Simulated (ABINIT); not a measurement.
**IrRu: geometry relaxation (part 1 of 2)**

The run: geometry relaxation of IrRu (P-6m2, 2 atoms in the cell). Method and program: Kohn-Sham DFT of a periodic cell, r2SCAN, JTH PAW PBE v2.0, no spin polarisation (ABINIT 10.8.3).

The structure derives from a Materials Project entry.

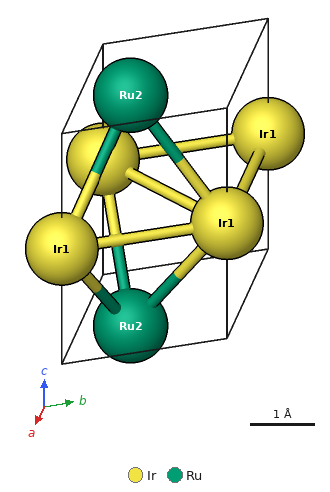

The input geometry (ball-and-stick view of the cell of the calculation, seen at an oblique angle; atoms are numbered from 1 in the order of the input). Near neighbours in the crystal (not all of them lie inside the picture): Ir has 6 Ir at 2.72 Å and 6 Ru at 2.68 Å; Ru has 6 Ir at 2.68 Å and 6 Ru at 2.72 Å.

## Input file
```
pp_dirpath "./"
pseudos "Ir.GGA_PBE-JTH.xml, Ru.GGA_PBE-JTH.xml"

acell 3*1.0 Angstrom
rprim
     2.7249110840     0.0000000000     0.0000000000
    -1.3624555420     2.3598422218     0.0000000000
     0.0000000000     0.0000000000     4.3306976446
ntypat 2
znucl 77 44
natom 2
typat 1 2
xred
     0.0000000000     0.0000000000     0.5000000000
     0.6666666667     0.3333333333     0.0000000000
chkprim 0
chksymtnons 0
tolsym 1.0e-6

ecut 19.0
pawecutdg 38.0
pawovlp -1

kptopt 1
ngkpt 9 9 5
nshiftk 1
shiftk 0.0 0.0 0.0

ixc -497498
usekden 1
pawxcdev 0

nband 20
occopt 3
tsmear 0.05 eV

nstep 100
tolvrs 1.0e-7

iomode 3
prtwf 0
prtden 0
prteig 0
prtebands 0
enunit 1

ionmov 2
ntime 60
tolmxf 0.0002
optcell 2
dilatmx 1.08
ecutsm 0.5
```

Launched with:
```bash
abinit run.abi > log 2>&1
```

## Log
```
.Version 10.8.3 of ABINIT
 Symmetries : space group P-6 m 2 (#187); Bravais hP (primitive hexag.)
================================================================================
 Values of the parameters that define the memory need of the present run
     intxc =       0    ionmov =       2      iscf =      17    lmnmax =      18
     lnmax =       6     mgfft =      36  mpssoang =       3    mqgrid =    3001
     natom =       2  nloc_mem =       2    nspden =       1   nspinor =       1
    nsppol =       1      nsym =      12    n1xccc =       1    ntypat =       2
    occopt =       3   xclevel =       2
       mpw =         960          nfft =       20736          nkpt =          36
 PAW method is used; the additional fine FFT grid is defined by:
   mgfftf=        50    nfftf =     51200
================================================================================
================================================================================

--------------------------------------------------------------------------------
------------- Echo of variables that govern the present computation ------------
--------------------------------------------------------------------------------
 -outvars: echo values of preprocessed input variables --------
            acell      1.8897261259E+00  1.8897261259E+00  1.8897261259E+00 Bohr
              amu      1.92220000E+02  1.01070000E+02
          chkprim           0
      chksymtnons           0
          dilatmx      1.08000000E+00
             ecut      1.90000000E+01 Hartree
           ecutsm      5.00000000E-01 Hartree
           enunit           1
           ionmov           2
              ixc     -497498
         kptrlatt        9    0    0      0    9    0      0    0    5
          kptrlen      4.09191624E+01
            natom           2
            nband          20
            ngfft          24      24      36
          ngfftdg          32      32      50
             nkpt          36
            nstep         100
             nsym          12
            ntime          60
           ntypat           2
           occopt           3
          optcell           2
        pawecutdg      3.80000000E+01 Hartree
          pawovlp     -1.0000000000E+00
         pawxcdev           0
           prtden           0
        prtebands           0
           prteig           0
          prtkden           1
            prtwf           0
            rprim      2.7249110840E+00  0.0000000000E+00  0.0000000000E+00
                      -1.3624555420E+00  2.3598422218E+00  0.0000000000E+00
                       0.0000000000E+00  0.0000000000E+00  4.3306976446E+00
          spgroup         187
           tolmxf      2.00000000E-04
           tolsym      1.00000000E-06
           tolvrs      1.00000000E-07
           tsmear      1.83746611E-03 Hartree
            typat      1  2
          usekden           1
           useylm           1
           xangst      0.0000000000E+00  0.0000000000E+00  2.1653488223E+00
                       1.3624555420E+00  7.8661407393E-01  0.0000000000E+00
            xcart      0.0000000000E+00  0.0000000000E+00  4.0919162412E+00
                       2.5746678331E+00  1.4864851665E+00  0.0000000000E+00
             xred      0.0000000000E+00  0.0000000000E+00  5.0000000000E-01
                       6.6666666667E-01  3.3333333333E-01  0.0000000000E+00
            znucl       77.00000   44.00000

================================================================================

 chkinp: Checking input parameters for consistency.

================================================================================
== DATASET  1 ==================================================================

--- !DatasetInfo
iteration_state: {dtset: 1, }
dimensions: {natom: 2, nkpt: 36, mband: 20, nsppol: 1, nspinor: 1, nspden: 1, mpw: 960, }
cutoff_energies: {ecut:  19.0, pawecutdg:  38.0, }
electrons: {nelect:   3.10000000E+01, charge:   0.00000000E+00, occopt:   3.00000000E+00, tsmear:   1.83746611E-03, }
meta: {optdriver: 0, ionmov: 2, optcell: 2, iscf: 17, paral_kgb: 0, }
...

 Real(R)+Recip(G) space primitive vectors, cartesian coordinates (Bohr,Bohr^-1):
 R(1)=  5.1493357  0.0000000  0.0000000  G(1)=  0.1941998  0.1121213  0.0000000
 R(2)= -2.5746678  4.4594555  0.0000000  G(2)=  0.0000000  0.2242426  0.0000000
 R(3)=  0.0000000  0.0000000  8.1838325  G(3)=  0.0000000  0.0000000  0.1221921
 Unit cell volume ucvol=  1.8792725E+02 bohr^3
 Angles (23,13,12)=  9.00000000E+01  9.00000000E+01  1.20000000E+02 degrees

 Coarse grid specifications (used for wave-functions):

 getcut: wavevector=  0.0000  0.0000  0.0000  ngfft=  24  24  36
         ecut(hartree)=     22.162   => boxcut(ratio)=   2.07577

 Fine grid specifications (used for densities):

 getcut: wavevector=  0.0000  0.0000  0.0000  ngfft=  32  32  50
         ecut(hartree)=     44.323   => boxcut(ratio)=   2.03860

--- Pseudopotential description ------------------------------------------------
- pspini: atom type   1  psp file is ./Ir.GGA_PBE-JTH.xml
 Pseudopotential format is: paw10
 basis_size (lnmax)=  6 (lmn_size= 18), orbitals=   0   0   1   1   2   2
 Spheres core radius: rc_sph= 2.51065676
 Shapefunction is SIN type: shapef(r)=[sin(pi*r/rshp)/(pi*r/rshp)]**2
 Radius for shape functions =  2.20407242
 Compensation charge density is not taken into account in XC energy/potential

- pspini: atom type   2  psp file is ./Ru.GGA_PBE-JTH.xml
 Pseudopotential format is: paw10
 basis_size (lnmax)=  6 (lmn_size= 18), orbitals=   0   0   1   1   2   2
 Spheres core radius: rc_sph= 2.21046734
 Shapefunction is SIN type: shapef(r)=[sin(pi*r/rshp)/(pi*r/rshp)]**2
 Radius for shape functions =  2.00219127
 Compensation charge density is not taken into account in XC energy/potential

   2.08370756E+03                                ecore*ucvol(ha*bohr**3)
--------------------------------------------------------------------------------

================================================================================

=== [ionmov= 2] Broyden-Fletcher-Goldfarb-Shanno method (forces)
================================================================================

--- Iteration: ( 1/60) Internal Cycle: (1/1)
--------------------------------------------------------------------------------

---SELF-CONSISTENT-FIELD CONVERGENCE--------------------------------------------

--- !BeginCycle
iteration_state: {dtset: 1, itime: 1, icycle: 1, }
solver: {iscf: 17, nstep: 100, nline: 4, wfoptalg: 10, }
tolerances: {tolvrs: 1.00E-07, }
...

     iter   Etot(hartree)      deltaE(h)  residm     nres2
 ETOT  1  -109.08213956510    -1.091E+02 1.151E+01 6.854E+00
 ETOT  2  -110.95756220214    -1.875E+00 8.704E-02 9.008E+00
 ETOT  3  -110.95014219719     7.420E-03 1.213E-01 2.385E+00
 ETOT  4  -110.95260708474    -2.465E-03 2.053E-01 4.851E+00
 ETOT  5  -110.94438698416     8.220E-03 9.540E-02 2.158E-02
 ETOT  6  -110.94612309173    -1.736E-03 2.656E-02 1.578E-02
 ETOT  7  -110.94626219472    -1.391E-04 2.436E-02 2.103E-02
 ETOT  8  -110.94619922966     6.297E-05 6.047E-02 3.509E-04
 ETOT  9  -110.94620403659    -4.807E-06 2.479E-02 2.662E-04
 ETOT 10  -110.94620425401    -2.174E-07 2.040E-02 5.636E-05
 ETOT 11  -110.94620423627     1.774E-08 1.092E-02 1.368E-05
 ETOT 12  -110.94620425188    -1.561E-08 1.087E-02 3.179E-06
 ETOT 13  -110.94620425377    -1.886E-09 2.832E-03 1.374E-07
 ETOT 14  -110.94620425428    -5.139E-10 5.185E-03 6.368E-08

 At SCF step   14       nres2   =  6.37E-08 < tolvrs=  1.00E-07 =>converged.

Result for kinetic energy density :

--------------------------------------------------------------------------------
 Total kinetic energy density [Ha/Bohr^3]
)     Maximum=    6.3033E-01  at reduced coord.    0.7500    0.4688    0.0000
)     Minimum=    1.3634E-02  at reduced coord.    0.3125    0.6563    0.2400
   Integrated=    2.1208E+01
--------------------------------------------------------------------------------

 Cartesian components of stress tensor (hartree/bohr^3)
  sigma(1 1)= -4.98675093E-06  sigma(3 2)=  0.00000000E+00
  sigma(2 2)= -4.98675104E-06  sigma(3 1)=  0.00000000E+00
  sigma(3 3)= -8.63790308E-07  sigma(2 1)=  0.00000000E+00

--- !ResultsGS
iteration_state: {dtset: 1, itime: 1, icycle: 1, }
comment   : Summary of ground state results
lattice_vectors:
- [  5.1493357,   0.0000000,   0.0000000, ]
- [ -2.5746678,   4.4594555,   0.0000000, ]
- [  0.0000000,   0.0000000,   8.1838325, ]
lattice_lengths: [   5.14934,    5.14934,    8.18383, ]
lattice_angles: [ 90.000,  90.000, 120.000, ] # degrees, (23, 13, 12)
lattice_volume:   1.8792725E+02
convergence: {deltae: -5.139E-10, res2:  6.368E-08, residm:  5.185E-03, diffor: null, }
etotal    :  -1.10946204E+02
entropy   :   0.00000000E+00
fermie    :   5.41234610E-01
cartesian_stress_tensor: # hartree/bohr^3
- [ -4.98675093E-06,   0.00000000E+00,   0.00000000E+00, ]
- [  0.00000000E+00,  -4.98675104E-06,   0.00000000E+00, ]
- [  0.00000000E+00,   0.00000000E+00,  -8.63790308E-07, ]
pressure_GPa:   1.0628E-01
xred      :
- [  0.0000E+00,   0.0000E+00,   5.0000E-01, Ir]
- [  6.6667E-01,   3.3333E-01,   0.0000E+00, Ru]
cartesian_forces: # hartree/bohr
- [ -0.00000000E+00,  -3.01902914E-29,  -0.00000000E+00, ]
- [ -0.00000000E+00,   3.01902914E-29,  -0.00000000E+00, ]
force_length_stats: {min:   3.01902914E-29, max:   3.01902914E-29, mean:   3.01902914E-29, }
...

 Integrated electronic density in atomic spheres:
 ------------------------------------------------
 Atom  Sphere_radius  Integrated_density
    1        2.51066         13.65721949
    2        2.21047         13.72559123

---OUTPUT-----------------------------------------------------------------------
```

Timing: the r2SCAN cell relaxation behind this (2 atoms in its input) took 3 min (wall time) on one thread of Intel Xeon Platinum 8259CL (Skylake/Cascade Lake). The host was shared with other jobs.
